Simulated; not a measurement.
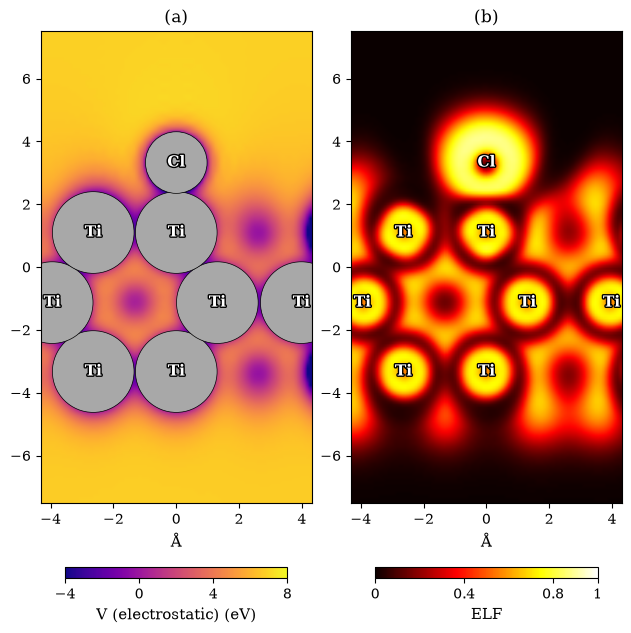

*Ti9Cl (slab). (a) electrostatic potential (local pseudopotential plus Hartree) felt by an electron; (b) electron localisation function on the (100) plane of the calculation cell, a cut from vacuum to vacuum. Grey discs cover the atomic cores in the potential map.*

A point of a scan over the structure, not its minimum; not relaxed (largest force 0.7 eV/Å); computed without spin polarisation; PAW files of the earlier set (soft_1).

Level of theory: DFT PBE, scalar-relativistic, plane waves, PAW.

**Describe what can be read from this map.**

The plane passes through Ti and Cl nuclei. Ti–Cl (2.23 Å): the ELF peaks at about 0.85 in the valence shell of Cl, 0.8 Å from its nucleus, and is about 0.40 at the midpoint. Ti–Ti (2.55 Å): the ELF is about 0.15 at the midpoint; no localised pair shows between them. Ti–Ti (2.64 Å): the ELF is about 0.20 at the midpoint (no shared electron pair shows on this line). The features right at Ti lie inside the PAW spheres, where the map follows smoothed inner orbitals and isn't to be read closely. Outside the cores the potential energy rises away from the atoms and is highest in the vacuum; its zero is arbitrary.

**Metal or insulator at this level of theory?**

It is gapless in this calculation (a metal or semimetal).

Run time: a run of the PBE relaxation behind this (10 atoms in its input) took 35 s of wall time on 4 threads of Intel Xeon 6975P-C (Granite Rapids), with a peak memory of 1.2 GiB. Command: `dft run input.yaml --threads 4 --pin off --max-ram 12288MiB --backend cpu --events-out ev --progress --plain --runs-dir out`. The host was shared with other jobs. The program was a development build.
